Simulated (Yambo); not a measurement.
System: rocksalt SnTe, space group Fm-3m, 2 atoms in the primitive cell; cubic a = 6.302 Å. Starting point: PBE, PseudoDojo 0.4 FR PBE standard, non-collinear spin, zero start, spin-orbit coupling, 4×4×4 k mesh, 1088 eV cutoff, fixed occupations (Yambo). Many-body step: G0W0 with frequency dependence of W plasmon pole, bands in the response 150, bands in the self-energy 150, cutoff of the response matrix 6 Ry and cutoff of exchange and Vxc 80 Ry.

In PBE the smallest gap over these k points is 0.27 eV, with direct gaps of 0.27 eV at L and 4.67 eV at Γ.

Question: What does G0W0 give?

Answer: Over the k points that were corrected, the smallest gap goes from 0.27 eV in PBE (direct at L) to 0.17 eV in G0W0 (direct at L), a change of −0.10 eV. Counted from the valence top, the lowest empty level moves by −0.10 eV at L and −0.10 eV at Γ: a spread of 0.00 eV on a mean of −0.10 eV, so one scissor shift describes this level well. The top filled level also moves against the valence top, by −0.37 eV at Γ. The quasiparticle weight (renormalisation factor) lies between 0.77 and 0.79 for the top filled and first empty levels.

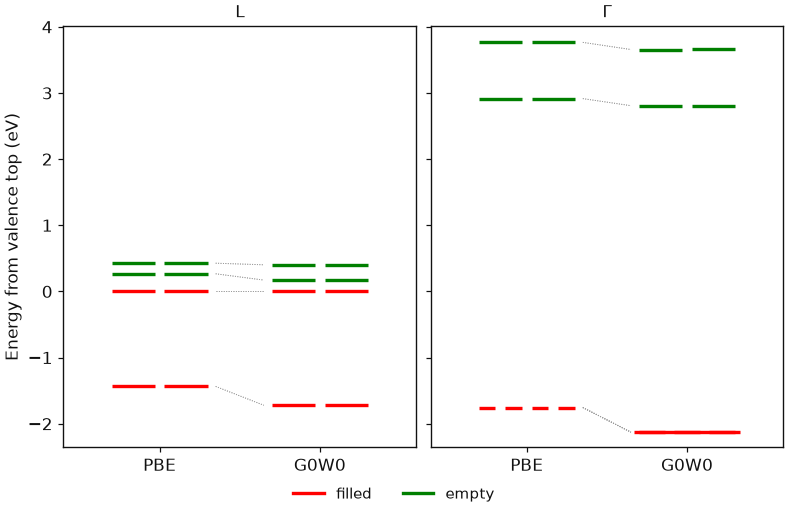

Levels at L and Γ in PBE and in G0W0, each set counted from its own valence top; each bar is one spinor state.

```csv
k point,PBE direct gap (eV),G0W0 direct gap (eV)
L,0.27,0.17
Γ,4.67,4.93
```

The k mesh is coarse (spacing up to 0.43 Å⁻¹), so the values aren't converged. The potentials hold a filled d shell without the s and p states of that shell, which can shift GW gaps by tenths of an eV, either way. Bands, cutoffs and mesh are finite, so these values aren't at the basis limit.

Timing: the Yambo run behind this (2 atoms in its input) took 14 min (wall time) on one thread of Arm Neoverse V1. The host was shared with other jobs. The ground-state run before it isn't counted.
